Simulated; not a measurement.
# Bi2Te3: the structure under pressure

The task, for Bi2Te3: follow the structure under pressure; the runs are relaxing cell and atoms and phonons.

Program: an electronic-structure code. Level of theory: DFT PBE+D3(BJ), spin-orbit coupling, plane waves, PAW. These are calculated values, not measurements.

2 further runs of the same task are left out: 2 that didn't finish.

**Experimental background.**

“Unexplored photoluminescence from bulk and mechanically exfoliated few layers of Bi2Te3”, 2018, pmc:6004008 reports, for a powder of Bi2Te3 at 300 K: lattice constant a 4.3866 ± 0.0002 Å; lattice constant c 30.4978 ± 0.0013 Å.

The runs below are set against these values where they give the same quantity.

## 1. The structure to begin with

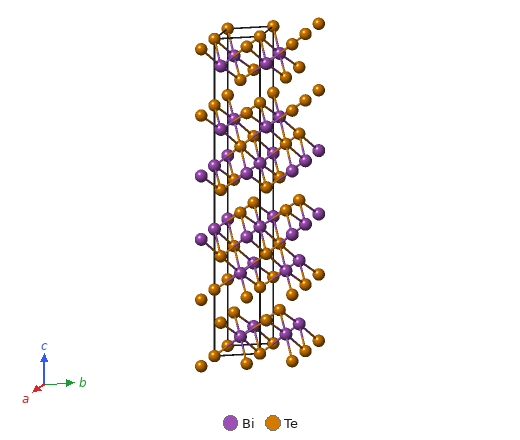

Start, viewed slightly off an axis; bismuth purple, tellurium orange. 2×2×1 cells are drawn. Atoms on the faces are drawn again on the opposite ones. The cell drawn here is the conventional one.

Structure file:

```xyz
5
Lattice="2.1930 1.2661 10.1657 -2.1930 1.2661 10.1657 0.0000 -2.5323 10.1657" Properties=species:S:1:pos:R:3 pbc="T T T"
Bi    0.0000    0.0000   12.1988
Bi    0.0000    0.0000   18.2982
Te    0.0000    0.0000    0.0000
Te    0.0000    0.0000    6.3891
Te    0.0000    0.0000   24.1079
```

The structure rests on an entry of the Crystallography Open Database; cell or positions may have been set otherwise for this series.

## 2. Cell and atoms relaxed at 0 GPa

Contents of input.yaml:

```yaml
crystal:
  lattice:
    - [2.193, 1.2661291403, 10.1656666667]
    - [-2.193, 1.2661291403, 10.1656666667]
    - [0.0, -2.5322582807, 10.1656666667]
  atoms:
    - { symbol: Bi, position: [0.4, 0.4, 0.4] }
    - { symbol: Bi, position: [0.6, 0.6, 0.6] }
    - { symbol: Te, position: [0.0, 0.0, 0.0] }
    - { symbol: Te, position: [0.2095, 0.2095, 0.2095] }
    - { symbol: Te, position: [0.7905, 0.7905, 0.7905] }
scf:
  occupations: { method: gaussian, width: 0.02 }
output:
  forces: true
  stress: true
  eigenvalues: true
  write_density: true
  write_potential: true
  elf: true
  volumetric_format: npy
hamiltonian:
  xc: pbe
  dispersion: d3bj
magnetization:
  noncollinear: true
  spin_orbit: true
basis:
  ecutwfc: 420
kpoints:
  mp_grid: { grid: [8, 8, 8] }
relax:
  f_tol: 0.002
  max_steps: 60
  cell: { stress_tol: 0.01, p_target: 0 }
```

Command:

```console
dft run input.yaml --threads 4 --pin off --max-ram 10240MiB --backend cpu --events-out ev --progress --plain --runs-dir out
```

The program printed:

```text
Warning: RAYON_NUM_THREADS=4 ignored (pool sized by the plan → 4); use --threads N
basis.fft_grid_basis auto: the FFT boxes are laid along the combinations [[1, -1, 0], [0, 1, 0], [0, -1, 1]] of the cell's own vectors, 4.386, 10.476 and 4.386 Å long. The dense box has 30×72×30 points. Along the cell's own vectors, as sized, it would have 72×72×72, 5.76 times as many. Of the 12 symmetry operations that the crystal satisfies within crystal.symmetry.tolerance (time reversal apart; of a slab, those that keep its plane) the dense box along the cell's own vectors carries 12, and the one as laid loses 8 of those. basis.fft_grid_basis: typed keeps the cell's own vectors: state it where this run's energies or levels are differenced outside the engine with another run's, or held beside a run that keeps those vectors. Those combinations have planes normal to reciprocal vector 3, as the cell's own vectors have. Each planar average written beside output.write_density, output.write_potential has a row for each plane of the box: 30. The volumetric files lie along those combinations, not along the cell's own vectors: a cube or XSF file states them, and fields.json those of NumPy files.
Engine: dft, aarch64-unknown-linux-gnu
Pseudopotentials: kind: paw_fr
Pseudopotential: Bi, paw_fr, valence charge 15, recommended cutoff 420 eV (normal), Bi.paw#standard-fr
Pseudopotential: Te, paw_fr, valence charge 16, recommended cutoff 420 eV (normal), Te.paw#standard-fr
Functional definition: PBE
  parameter kappa = 0.804
  parameter beta = 0.06672455060314922
  exchange = pbe_x(kappa = kappa, mu = beta*pi^2/3)
  correlation = pbe_c(beta = beta)
non-collinear run that drives no moment, with spin-orbit: no starting moment large enough to seed its density (crystal.atoms[].spin), no starting occupations that ask for one, no magnetisation constraint and no magnetic field, so the semilocal B_xc is pinned to zero
Crystal: 5 atoms, lattice volume = 169.357 Å³
Basis set: ecut = 420 eV, 3345 PW (Γ), FFT grids on a1−a2, a2, −a2+a3, exchange–correlation on 60×144×60 points (8 copies of the dense FFT grid, shifted against one another)
Bands: 94, of which v1, the nominal top of the filled ones, is band 78 counted from 1 (77 counted from 0)
Symmetry: 12 space group operations + 12 with time reversal
Magnetic group: BNS 166.98 (UNI 1328), of the structure as read, at distance tolerance 5.5e-5 Å
k-points: 65 of 512
Projection manifold: j_resolved (fully-relativistic pseudo-atomic orbitals)
Non-local potential: Bi, projectors of the file, l = 0: 2, l = 1: 4, l = 2: 4, l = 3: 4
Non-local potential: Te, projectors of the file, l = 0: 2, l = 1: 4, l = 2: 4, l = 3: 4
PAW form: soft (Blöchl's): semilocal exchange-correlation on the pseudo side does not see the compensation charge
PAW one-centre angular grid: Bi, 590 points (default); XC on 96 Gauss nodes
PAW one-centre angular grid: Te, 590 points (default); XC on 64 Gauss nodes
Initial density: superposition of atomic densities (chi_scale 0.1, normalization cell, long waves kept (reshape's long-wave potential 0.06 eV rms))
Initial wavefunctions: pseudopotential atomic-orbital guess
Functional: x = pbe(κ = 0.804, μ = 0.2195149727645171), c = pbe(β = 0.06672455060314922)
SCF iter   1: F=—  HF=-45827.990662 eV  |F-HF|=—  |Δ(HF+E_count)|=         —  Δρ=1.35e-2  dr2=5.25e-1  dr2_m=0.00e0 (ungated)  ethr=3.10e-3  |M|=0.00e0 ∫|m|=0.00e0 μB  |m|>n=0.0e0 m-floor=0.0e0 τ_xc=0.0e0  β_m=0.30  ⟨swp⟩=7.7  Hψ=14538  notcnv=0  defer=174
preconditioner: auto → Resta (q_TF=auto, 2.398 Å⁻¹)  ε∞=4.2  [insulator: Δε(μ)=0.185 eV  Ē_g=8.461 eV  σ=0.020 eV  W_gap=1.00  n_scr=42 (ndim 8)  ℏωp=15.1 eV  f_vac=0.006  D(μ)=0.00/eV (n_scr^D=0)  ε∞_Penn≈4.2]
spin=Noncollinear: Resta preconditioning applied to the charge; magnetization (m_x, m_y, m_z) channels mix plain (no charge-response kernel on spin).
SCF iter   2: F=—  HF=-45827.941298 eV  |F-HF|=—  |Δ(HF+E_count)|=   4.94e-2  Δρ=9.79e-3  dr2=2.08e-1  dr2_m=0.00e0 (ungated)  ethr=6.73e-4  |M|=0.00e0 ∫|m|=0.00e0 μB  |m|>n=0.0e0 m-floor=0.0e0 τ_xc=0.0e0  β_m=0.57  ⟨swp⟩=2.0  Hψ=3759  notcnv=0  defer=640
SCF iter   3: F=—  HF=-45827.926516 eV  |F-HF|=—  |Δ(HF+E_count)|=   1.48e-2  Δρ=3.09e-3  dr2=3.84e-2  dr2_m=0.00e0 (ungated)  ethr=2.66e-4  |M|=0.00e0 ∫|m|=0.00e0 μB  |m|>n=0.0e0 m-floor=0.0e0 τ_xc=0.0e0  β_m=0.58  ⟨swp⟩=3.0  Hψ=3682  notcnv=0  defer=644
SCF iter   4: F=—  HF=-45827.926607 eV  |F-HF|=—  |Δ(HF+E_count)|=   9.10e-5  Δρ=1.12e-3  dr2=2.96e-3  dr2_m=0.00e0 (ungated)  ethr=4.92e-5  |M|=0.00e0 ∫|m|=0.00e0 μB  |m|>n=0.0e0 m-floor=0.0e0 τ_xc=0.0e0  β_m=0.70  ⟨swp⟩=2.9  Hψ=3417  notcnv=0  defer=644
SCF iter   5: F=—  HF=-45827.927592 eV  |F-HF|=—  |Δ(HF+E_count)|=   9.86e-4  Δρ=2.98e-4  dr2=2.12e-4  dr2_m=0.00e0 (ungated)  ethr=3.80e-6  |M|=0.00e0 ∫|m|=0.00e0 μB  |m|>n=0.0e0 m-floor=0.0e0 τ_xc=0.0e0  β_m=0.74  ⟨swp⟩=2.0  Hψ=3495  notcnv=0  defer=644
SCF iter   6: F=—  HF=-45827.927752 eV  |F-HF|=—  |Δ(HF+E_count)|=   1.60e-4  Δρ=1.04e-4  dr2=2.76e-5  dr2_m=0.00e0 (ungated)  ethr=2.71e-7  |M|=0.00e0 ∫|m|=0.00e0 μB  |m|>n=0.0e0 m-floor=0.0e0 τ_xc=0.0e0  β_m=0.87  ⟨swp⟩=2.0  Hψ=4472  notcnv=0  defer=644
SCF iter   7: F=—  HF=-45827.927791 eV  |F-HF|=—  |Δ(HF+E_count)|=   3.84e-5  Δρ=2.58e-5  dr2=1.62e-6  dr2_m=0.00e0 (ungated)  ethr=3.54e-8  |M|=0.00e0 ∫|m|=0.00e0 μB  |m|>n=0.0e0 m-floor=0.0e0 τ_xc=0.0e0  β_m=0.94  ⟨swp⟩=2.0  Hψ=3950  notcnv=0  defer=644
SCF iter   8: F=-45827.927793 eV  HF=-45827.927793 eV  |F-HF|=6.50e-8  |Δ(HF+E_count)|=   2.51e-6  Δρ=5.67e-6  dr2=5.59e-8  dr2_m=0.00e0 (ungated)  ethr=1.28e-10  |M|=0.00e0 ∫|m|=0.00e0 μB  |m|>n=0.0e0 m-floor=0.0e0 τ_xc=0.0e0  ⟨swp⟩=16.6  Hψ=29338  notcnv=0
SCF 1 converged in 8 iterations: F = -45827.927793 eV  dr2 = 5.59e-8
relax step   1: F+E_penalty+E_count = -45827.92779349 eV  Δ(F+E_penalty+E_count) = +0.000e0 eV  max|allowed force component| = 1.448e-1 eV/Å  Δτ_max = 0.0000 Å  P = +0.118 GPa  Ω = 169.357 Å³  (8 SCF iters, dr2 threshold 1.00e-7 eV, accepted)
[... 14 lines left out ...]
relax step   2: F+E_penalty+E_count = -45827.93469412 eV  Δ(F+E_penalty+E_count) = -6.901e-3 eV  max|allowed force component| = 2.045e-2 eV/Å  Δτ_max = 0.0396 Å  P = -0.282 GPa  Ω = 169.551 Å³  energy of the carried Pulay correction = -3.384e-5 eV  (5 SCF iters, dr2 threshold 5.00e-7 eV, accepted)
[... 13 lines left out ...]
relax step   3: F+E_penalty+E_count = -45827.93823194 eV  Δ(F+E_penalty+E_count) = -3.538e-3 eV  max|allowed force component| = 1.873e-2 eV/Å  Δτ_max = 0.0305 Å  P = -0.013 GPa  Ω = 167.952 Å³  energy of the carried Pulay correction = +2.467e-4 eV  (5 SCF iters, dr2 threshold 5.00e-7 eV, accepted)
[... 11 lines left out ...]
relax step   4: F+E_penalty+E_count = -45827.93849949 eV  Δ(F+E_penalty+E_count) = -2.675e-4 eV  max|allowed force component| = 2.518e-3 eV/Å  Δτ_max = 0.0045 Å  P = -0.009 GPa  Ω = 168.039 Å³  energy of the carried Pulay correction = +2.313e-4 eV  (5 SCF iters, dr2 threshold 2.54e-8 eV, accepted)
[... 11 lines left out ...]
relax step   5: F+E_penalty+E_count = -45827.93850463 eV  Δ(F+E_penalty+E_count) = -5.139e-6 eV  max|allowed force component| = 4.869e-5 eV/Å  Δτ_max = 0.0003 Å  P = -0.000 GPa  Ω = 168.019 Å³  energy of the carried Pulay correction = +2.348e-4 eV  (5 SCF iters, dr2 threshold 3.96e-10 eV, accepted)
[... 12 lines left out ...]
relax step   6: F+E_penalty+E_count = -45827.93825925 eV  Δ(F+E_penalty+E_count) = +2.454e-4 eV  max|allowed force component| = 3.747e-5 eV/Å  Δτ_max = 0.0000 Å  P = +0.000 GPa  Ω = 168.019 Å³  stress off target by 1.58e-4 GPa  SCF on the basis re-selected at this cell (its energy is not comparable with the rows above)  (7 SCF iters)
basis re-selected at this cell: Δ(F+E_penalty+E_count) = +2.454e-4 eV, ΔP = +0.000 GPa vs the last step (what re-selecting the basis moved, of the pressure what is left beyond the Pulay correction that the steps carried, after the strain that the cell walked since its last selection, with what the two solves' SCF thresholds leave and, on support functions, any second-order correction that the steps lacked; it is no measure of the basis error at this ecutwfc). This SCF's stress stands 1.58e-4 GPa from its target on what of the cell is left free (relax.cell.stress_tol is 1.00e-2 GPa) and its largest allowed force component is 3.75e-5 eV/Å (relax.f_tol is 2.00e-3 eV/Å): within both
SCF converged after 7 iterations
Magnetization: |M| = 0.0000 μB,  M = (+0.0000, +0.0000, +0.0000) μB
Absolute magnetization: 0.0000 μB (∫|m|)
  site 0: m = (+0.0000, +0.0000, +0.0000) μB, |m| = 0.0000 μB  (R = 1.27 Å)
  site 1: m = (+0.0000, +0.0000, +0.0000) μB, |m| = 0.0000 μB  (R = 1.27 Å)
  site 2: m = (+0.0000, +0.0000, +0.0000) μB, |m| = 0.0000 μB  (R = 1.34 Å)
  site 3: m = (+0.0000, +0.0000, +0.0000) μB, |m| = 0.0000 μB  (R = 1.27 Å)
  site 4: m = (+0.0000, +0.0000, +0.0000) μB, |m| = 0.0000 μB  (R = 1.27 Å)
Free energy (F): -45827.938259 eV
Harris-Foulkes:  -45827.938259 eV  (|F-HF|=1.46e-11)
Internal energy: -45827.938257 eV  (E = F + TS)
E sigma→0 (E₀):  -45827.938258 eV
Entropy (-TS):   -0.000002 eV (-0.000 meV/atom)
Fermi energy:    9.291489 eV
--- Per-component energies (eV) ---
  E_band       = -977.567162
  E_kinetic    = 1148.613741
  E_local      = -6790.171207  (includes V_loc(G=0)·N_el)
  E_nonlocal   = 194.199729
  E_hartree    = 3393.361140
  E_xc         = -677.967744
  E_vxc        = -603.156836  (∫ρ·V_xc dr)
  E_paw        = -35406.543978  (= ΣΔE_a)
  E_vpaw       = -1713.773624  (= ΣTr[D̂ρ^β])
  E_aug_tail   = -0.001321  (compensation charges beyond the density's cutoff)
  E_ewald      = -7687.171456
  E_disp       = -2.257161  (pairwise vdW)
  E_smearing   = -0.000002  (= −TS)
  E_closure    = 0.000000  (closes the sum)
  Σ components = -45827.938259   (vs F -45827.938259, Δ=0.00e0)
--- Forces (eV/Å), atoms counted from 1 ---
  atom   1  Bi     0.00000000     0.00000000    -0.00003747
  atom   2  Bi     0.00000000    -0.00000000     0.00003747
  atom   3  Te     0.00000000    -0.00000000     0.00000000
  atom   4  Te     0.00000000     0.00000000    -0.00001437
  atom   5  Te     0.00000000    -0.00000000     0.00001437
  max |Σ_I F_I| component: 5.78e-19 eV/Å
--- Stress (GPa, compression-positive) ---
        0.000158       0.000000      -0.000000
        0.000000       0.000158      -0.000000
        0.000000      -0.000000      -0.000123
  P = ⅓ Tr σ = 0.0001 GPa (0.001 kbar)
--- Band table (eV; the first three rows and the last of 65) ---
  k-point 0: bands = ["-28.2489", "-28.2489", "-28.2452", "-28.2452", "-28.2350", "-28.2350", "-28.2329", "-28.2329", "-27.9870", "-27.9870", "-27.9583", "-27.9583", "-26.7845", "-26.7845", "-26.7825", "-26.7825", "-26.7818", "-26.7818", "-26.7740", "-26.7740", "-26.7659", "-26.7659", "-26.7659", "-26.7659", "-26.5244", "-26.5244", "-26.5130", "-26.5130", "-26.4872", "-26.4872", "-15.1967", "-15.1967", "-15.1963", "-15.1963", "-15.1914", "-15.1914", "-15.1908", "-15.1908", "-12.2176", "-12.2176", "-12.2161", "-12.2161", "-12.2075", "-12.2075", "-12.2072", "-12.2072", "-12.2045", "-12.2045", "-12.2027", "-12.2027", "-3.8239", "-3.8239", "-3.0007", "-3.0007", "-2.0758", "-2.0758", "0.6165", "0.6165", "0.9877", "0.9877", "6.5982", "6.5982", "6.6098", "6.6098", "7.4997", "7.4997", "7.8035", "7.8035", "7.9398", "7.9398", "8.1205", "8.1205", "8.1637", "8.1637", "8.7000", "8.7000", "8.8129", "8.8129", "9.5265", "9.5265", "10.2354", "10.2354", "10.2830", "10.2830", "10.5822", "10.5822", "11.9737", "11.9737", "12.1877", "12.1877", "14.2938", "14.2938", "14.6434", "14.6434"]
[... 3 lines left out ...]
--- Relaxed structure (5 steps of the walk, 5 accepted, 1 SCFs on fresh bases) ---
  F+E_penalty+E_count = -45827.93825925 eV   max|allowed force component| = 3.747e-5 eV/Å   (the final SCF, on the basis selected at the relaxed cell)
  cell:  # Å, volume = 168.0192 Å³
    - [2.2015610208444545, 1.2710718480055263, 10.007069947463531]
    - [-2.2015610208444545, 1.2710718480055263, 10.007069947463531]
    - [6.659632954424655e-33, -2.5421436960602724, 10.007069947457277]
  atoms:
    - { symbol: Bi, position: [0.4009513040443613, 0.4009513040443613, 0.40095130404436125] }
    - { symbol: Bi, position: [0.5990486959556385, 0.5990486959556385, 0.5990486959556384] }
    - { symbol: Te, position: [1.7420043431415712e-20, 1.7420043431415706e-20, 1.7420043430261807e-20] }
    - { symbol: Te, position: [0.20734142839387082, 0.20734142839387082, 0.20734142839387076] }
    - { symbol: Te, position: [0.7926585716061291, 0.7926585716061291, 0.7926585716061288] }
```

It took 5.6 min on 4 threads of Arm Neoverse V2, shared host; peak memory 2.1 GiB.

The steps of the relaxation:

| step | E - E(step 1) (eV/cell) | largest force component (eV/Å) | pressure (GPa) | volume (Å³) |
| --- | --- | --- | --- | --- |
| 1 | 0.0000 | 0.1448 | 0.12 | 169.36 |
| 2 | -0.0069 | 0.0204 | -0.28 | 169.55 |
| 3 | -0.0104 | 0.0187 | -0.01 | 167.95 |
| 4 | -0.0107 | 0.0025 | -0.01 | 168.04 |
| 5 | -0.0107 | 0.0000 | 0.00 | 168.02 |
| 6 | -0.0105 | 0.0000 | 0.00 | 168.02 |

Step 1 is the start. Step 6 repeats the geometry before it on a plane-wave basis chosen anew for that cell, so its energy need not be comparable with the rows above.

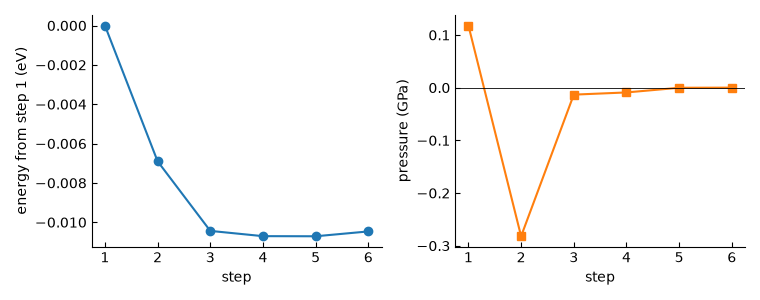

Energy and pressure along the relaxation.

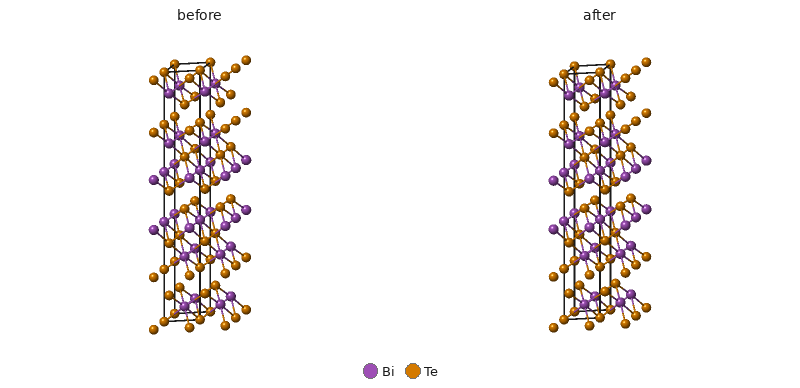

Before and after, at one scale.

Lengths and angles in the start's conventional setting:

«Before» is this run's own start.

|  | before | after | change |
| --- | --- | --- | --- |
| a (Å) | 4.386 | 4.403 | +0.4 % |
| b (Å) | 4.386 | 4.403 | +0.4 % |
| c (Å) | 30.497 | 30.021 | -1.6 % |
| volume (Å³/atom) | 33.87 | 33.60 | -0.8 % |
| shortest distance (Å) | 3.074 | 3.088 | +0.4 % |
| space group (0.01 Å) | R-3m | R-3m | same |

Forces and stress were held to the start's 12 operations: a distortion of lower symmetry was not tested.

The maps below are laid out on this run's own conventional cell (a, b, c = 4.403, 4.403, 30.021 Å).

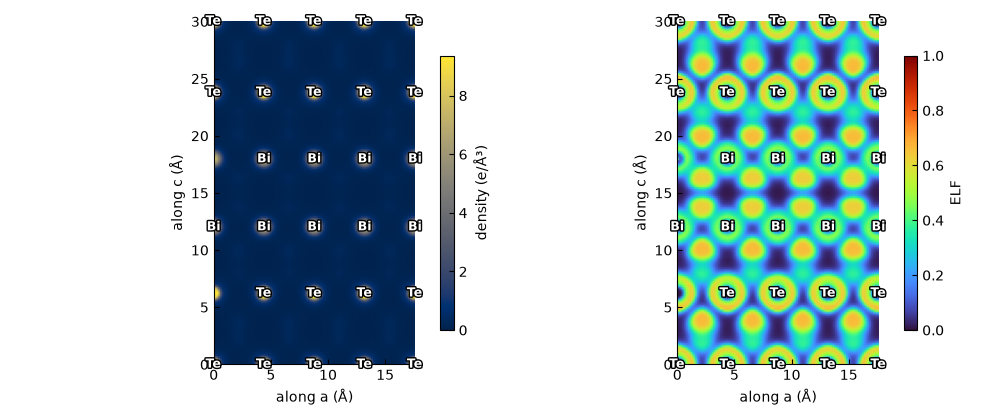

Density (left) and ELF (right) in a lattice plane of the grid's cell (edges 4.40 and 30.02 Å, at 0.000 of the third edge), which holds Bi and Te. Only atoms in the plane are labelled; the density scale stops at 9.37 e/Å³. Both are smooth fields of the valence electrons: close to the nuclei they are not physical.

The highest ELF values outside the cores: 0.67 beside Te, off the lines to its neighbours, 1.3 Å from Te; 0.65 on the Te–Bi line, 1.3 Å from Te.

(Part 1 of 4 ends here.)
